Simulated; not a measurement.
# The band structure of BN by LDA and r²SCAN

BN in the trigonal space group R3m, a = 2.489 Å and c = 9.672 Å. The same cell and path were run with LDA and r²SCAN. Each set has its zero at its own valence-band top.

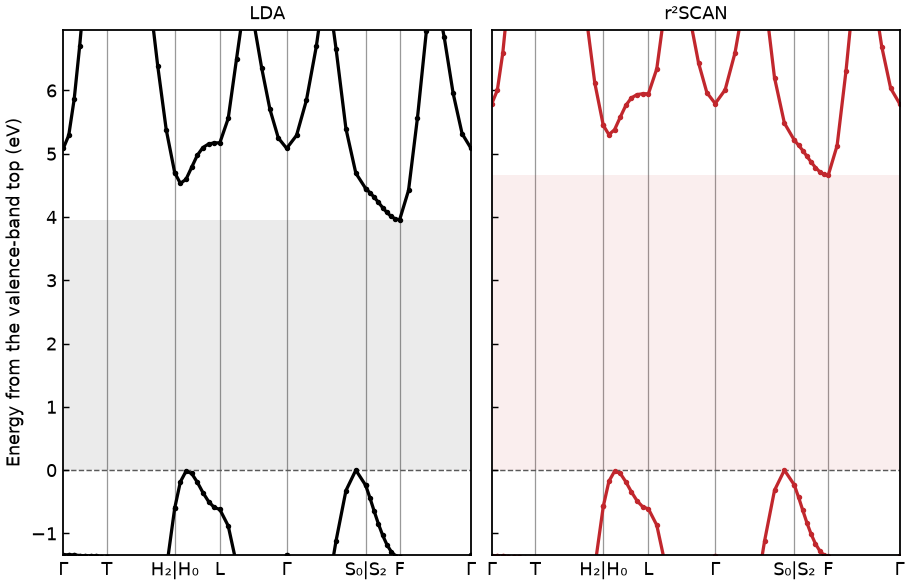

| functional | gap on the path (eV) | smallest vertical gap (eV) | valence top | conduction bottom |
| --- | --- | --- | --- | --- |
| LDA | 3.96 | 4.61 | between S₀ and Γ (about 12 % of the way from S₀) | F |
| r²SCAN | 4.66 | 5.40 | between S₀ and Γ (about 12 % of the way from S₀) | F |

r²SCAN gives the widest gap on this path, 4.66 eV, and LDA the narrowest, 3.96 eV: 0.70 eV apart. Both band edges stay at the same points.

Unless a measurement is named, the values are calculated.

Run times and hardware (BN, 2 atoms, k-mesh 12×12×12), all on 2 threads of Arm Neoverse V2, shared host:

| run | level | cutoff | dense mesh | wall time |
| --- | --- | --- | --- | --- |
| cell relaxation | LDA | 420 eV | – | 7.2 s |
| SCF, dense-mesh levels and bands, from a saved state | LDA | 420 eV | 15×15×15 | 3.6 s |
| SCF | r2SCAN | 500 eV | – | 4.5 s |
| SCF, dense-mesh levels and bands, from a saved state | r2SCAN | 500 eV | 15×15×15 | 7.1 s |
